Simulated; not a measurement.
# singlet OH−: levels of theory compared

We compute a comparison of 6 runs (HSE06/3-21G, PBE0/3-21G, B3LYP/cc-pVDZ, RPA@PBE/cc-pVDZ, CCSDTQ/3-21G, BCCD(T)/cc-pVDZ) of singlet OH−. 

Program for the calculation: unnamed code.

**What is known from experiment.**

The best established values for the free radical concern the A ²Σ⁺–X ²Π transition. Comb-referenced laser-induced fluorescence on a cold molecular beam puts the v = 0 origin of A at 971954529.2 MHz for ¹⁶OH and at 973940524.8 MHz for ¹⁶OD, the latter with errors of 0.021 and 0.062 MHz [1]. These are origins of an effective Hamiltonian written in N². The stretch is softer in A than in X, so zero-point energy lowers the origin by roughly 280 cm⁻¹ in OH and 200 cm⁻¹ in OD relative to the difference between the potential minima.

For OD, a fit to earlier term values gives 32528.873 cm⁻¹, counted from the lowest X level [2]. This is about 42 cm⁻¹ above the beam value because the zero of energy differs.

The rotational constants of A (v = 0) are 508601.5809 ± 0.0053 MHz for OH and 271124.841 ± 0.013 MHz for OD [1]. For X (v = 0), a global fit from earlier work gives 555661.4693 and 296158.6891 MHz [1], while another set based on earlier data has 18.5504 and 9.8831 cm⁻¹ [2]. The two OH values differ by about 0.016 cm⁻¹, probably through the form of the Hamiltonian. The spin-orbit constant of X in OH, also from earlier data, is −139.0746 cm⁻¹ [2].

Hyperfine constants of A (v = 0) come from fits that join the beam lines to earlier splittings. For the proton, b_F is 772.077 ± 0.026 MHz and c is 161.732 ± 0.068 MHz; for the deuteron they are 118.468 ± 0.020 and 24.863 ± 0.056 MHz, with eQq₀ = 0.277 ± 0.026 MHz [1]. The ratios of H to D, near 6.5, are those expected from the nuclear moments.

The D ²Σ⁻ state was measured by vacuum-ultraviolet Fourier-transform absorption in discharges through water vapour and helium. Counted from the lowest X level, its v = 0 and v = 1 origins are 81798.3457 ± 0.0084 and 84361.745 ± 0.033 cm⁻¹ in OH, and 81904.8700 ± 0.0092 and 83813.5024 ± 0.0059 cm⁻¹ in OD [2]. The vibrational intervals are thus 2563.40 and 1908.63 cm⁻¹. In OD, B is 8.22893 ± 0.00045 cm⁻¹ for v = 0 and 8.0568 ± 0.0059 cm⁻¹ for v = 1 [2].

Matrix values are less direct. The OH stretch lies at 3548.5 cm⁻¹ in irradiated, carbon-doped solid argon at 10 K [4]. A harmonic frequency for the free radical should be roughly 190 cm⁻¹ higher, mostly through anharmonicity, with some 20 cm⁻¹ due to the matrix. In solid neon at 7 K, OH from photolysed trace water shows sharp lines at 308 and 283 nm [3], which match the 0–0 and 1–0 bands of A–X.

The most doubtful value for structural comparison is B = 15.201 ± 0.014 cm⁻¹ for D (v = 0) in OH, a locally perturbed level fitted with higher-order terms [2]. It is about two per cent below what mass scaling from OD gives.

Sources

[1] "Precision spectra of $A\, ^2\Sigma^+,v'=0 \leftarrow X\, ^2\Pi_{3/2},v''=0,J''=3/2$ transitions in $^{16}$OH and $^{16}$OD" (2018, arXiv:1805.10194)
[2] "High-resolution one-photon absorption spectroscopy of the $D\,{}^2\Sigma^- \leftarrow X\,{}^2\Pi$ system of radical OH and OD" (2017, arXiv:1709.02509)
[3] "Can neutral and ionized PAHs be carriers of the UV extinction bump and the diffuse interstellar bands?" (2011, arXiv:1108.2972)
[4] "Laboratory experiments on the low temperature formation of carbonaceous grains in the ISM" (2017, arXiv:1710.08445)

The runs below aren't set against these values.

**1. The structure to begin with**

The species is OH− (2 atoms), meant as a singlet with charge -1. As SMILES of the parent species, `[OH]`. Geometry: relaxed at GFN2-xTB. That shape belongs to the parent species and isn't relaxed for this state.

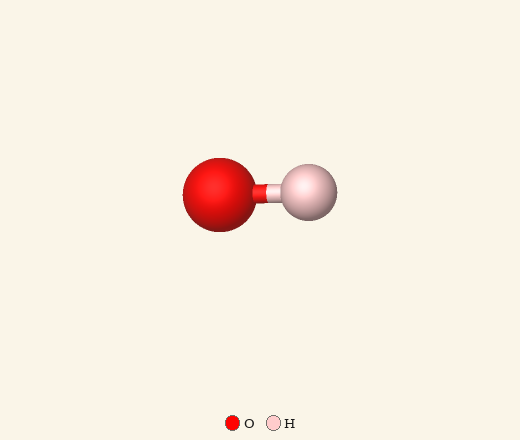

Viewed from a chosen angle; oxygen red, hydrogen pink.

**2. A single-point energy at HSE06/3-21G (run 1)**

Input file run.yaml:

```yaml
crystal:
  periodic: [false, false, false]
  atoms:
    - {symbol: O, position_ang: [0.411770, -0.131830, 0.212430]}
    - {symbol: H, position_ang: [-0.411770, 0.131830, -0.212430]}
basis:
  gaussian: {orbitals: 3-21G.json}
total_charge: -1
magnetization: {spin_polarized: false}
hamiltonian: {xc: {name: HSE06}}
accuracy: high
```

The basis set 3-21G is read from a file made from the Basis Set Exchange's data (not shown).

Command:

```
$ dft run run.yaml --threads 1 --pin off --max-ram 2610MiB --events-out events.jsonl --progress --plain --runs-dir runs
```

Standard output:

```text
Warning: RAYON_NUM_THREADS=1 ignored (pool sized by the plan → 1); use --threads N
Functional definition: HSE06
  name "HSE06"
  parameter a = 0.25
  parameter omega = 0.11/bohr
  exchange = pbe_x - a*pbe_x_sr(omega) + a*exact_x_sr(omega)
  correlation = pbe_c
150 factors; integrals over basis functions are off by at most 5.2e-9 eV
40 factors; integrals over basis functions are off by at most 1.0e-9 eV
mean field evaluation 1: about -2044.8871 eV, gradient 1.3e1 eV
mean field evaluation 2: about -2044.9923 eV, gradient 1.1e1 eV
mean field evaluation 4: about -2045.1546 eV, gradient 4.2e-2 eV
mean field evaluation 8: about -2045.1507 eV, gradient 5.9e-4 eV
mean field evaluation 16: about -2045.1507 eV, gradient 1.0e-7 eV
mean field -2045.15072494 eV, -75.1579028884 hartree, gradient 1.0e-7 eV, S^2 0.000000; 0 other end points of the search recorded, 0 dependent functions left out
reference -2045.15072583 eV, -75.1579029212 hartree; 5, 5 occupied and 6, 6 virtual orbitals, 150 factors
Total energy: -2045.15072583 eV, -75.1579029212 hartree
```

Wall time 0.3 s (1 thread of Arm Neoverse V2, shared host).

**3. A single-point energy at PBE0/3-21G (run 2)**

Input file input.yaml:

```yaml
crystal:
  periodic: [false, false, false]
  atoms:
    - {symbol: O, position_ang: [0.411770, -0.131830, 0.212430]}
    - {symbol: H, position_ang: [-0.411770, 0.131830, -0.212430]}
basis:
  gaussian: {orbitals: 3-21G.json}
total_charge: -1
accuracy: high
hamiltonian: {xc: {name: PBE0}}
magnetization: {spin_polarized: false}
```

The basis set 3-21G is read from a file made from the Basis Set Exchange's data (not shown).

Command:

```
$ dft run input.yaml --threads 1 --pin off --max-ram 2610MiB --events-out events.jsonl --progress --plain --runs-dir runs
```

Standard output:

```text
Warning: RAYON_NUM_THREADS=1 ignored (pool sized by the plan → 1); use --threads N
Functional definition: PBE0
  name "PBE0"
  parameter a = 0.25
  parameter kappa = 0.804
  parameter beta = 0.06672455060314922
  exchange = (1 - a)*pbe_x(kappa = kappa, mu = beta*pi^2/3) + a*exact_x
  correlation = pbe_c(beta = beta)
150 factors; integrals over basis functions are off by at most 5.2e-9 eV
mean field evaluation 1: about -2044.9865 eV, gradient 1.3e1 eV
mean field evaluation 2: about -2045.1337 eV, gradient 9.3e0 eV
mean field evaluation 4: about -2045.2522 eV, gradient 2.1e-2 eV
mean field evaluation 8: about -2045.2478 eV, gradient 2.3e-4 eV
mean field evaluation 16: about -2045.2478 eV, gradient 9.1e-8 eV
mean field -2045.24777143 eV, -75.1614692812 hartree, gradient 9.1e-8 eV, S^2 0.000000; 0 other end points of the search recorded, 0 dependent functions left out
reference -2045.24777210 eV, -75.1614693059 hartree; 5, 5 occupied and 6, 6 virtual orbitals, 150 factors
Total energy: -2045.24777210 eV, -75.1614693059 hartree
```

It took 0.2 s on 1 thread of Arm Neoverse V2, shared host.

Runs 3 to 5 aren't shown in full; the table further down has their settings and results.

**4. A single-point energy at BCCD(T)/cc-pVDZ (run 6)**

Input file molecule.yaml:

```yaml
crystal:
  periodic: [false, false, false]
  atoms:
    - {symbol: O, position_ang: [0.411770, -0.131830, 0.212430]}
    - {symbol: H, position_ang: [-0.411770, 0.131830, -0.212430]}
basis:
  gaussian: {orbitals: cc-pVDZ}
total_charge: -1
correlation: {method: bccd_t, frozen_orbitals: {H: 0, O: 1}}
accuracy: high
scf: {omitted_lower_state_checks: [cluster_reference, increment]}
```

Command:

```
$ dft run molecule.yaml --threads 1 --pin off --max-ram 2610MiB --events-out events.jsonl --progress --plain --runs-dir runs
```

Standard output:

```text
Warning: RAYON_NUM_THREADS=1 ignored (pool sized by the plan → 1); use --threads N
[... 11 lines left out ...]
1 core orbitals not correlated: weight in the atoms' cores, before any rotation towards them, 1.000 or more for the frozen orbitals, at most 0.000 for the correlated occupied ones
[... 20 lines left out ...]
Total energy: -2055.41354797 eV, -75.5350546785 hartree
Checks for a lower state left out: cluster_reference, increment
```

Wall time 0.2 s (1 thread of Arm Neoverse V2, shared host).

**5. The series**

| run | level | frozen core orbitals | energy (Eh) | wall time |
| --- | --- | --- | --- | --- |
| 1 | HSE06/3-21G | – | -75.157903 | 0.3 s |
| 2 | PBE0/3-21G | – | -75.161469 | 0.2 s |
| 3 | B3LYP/cc-pVDZ | – | -75.720756 | 0.28 s |
| 4 | RPA@PBE/cc-pVDZ | 1 | -75.614461 | 0.36 s |
| 5 | CCSDTQ/3-21G | 1 | -74.981589 | 1.1 s |
| 6 | BCCD(T)/cc-pVDZ | 1 | -75.535055 | 0.2 s |

**6. What came out**

| quantity | value |
| --- | --- |
| run 6: total energy | -75.53505 Eh |
| run 6: correlation energy (1 core orbital frozen) | -204.2 mEh |
| run 6: (T) correction | -2.35 mEh |

**Reading.** Totals of different functionals can't be ranked against each other. All runs together took 2.5 s, the longest 1.1 s.
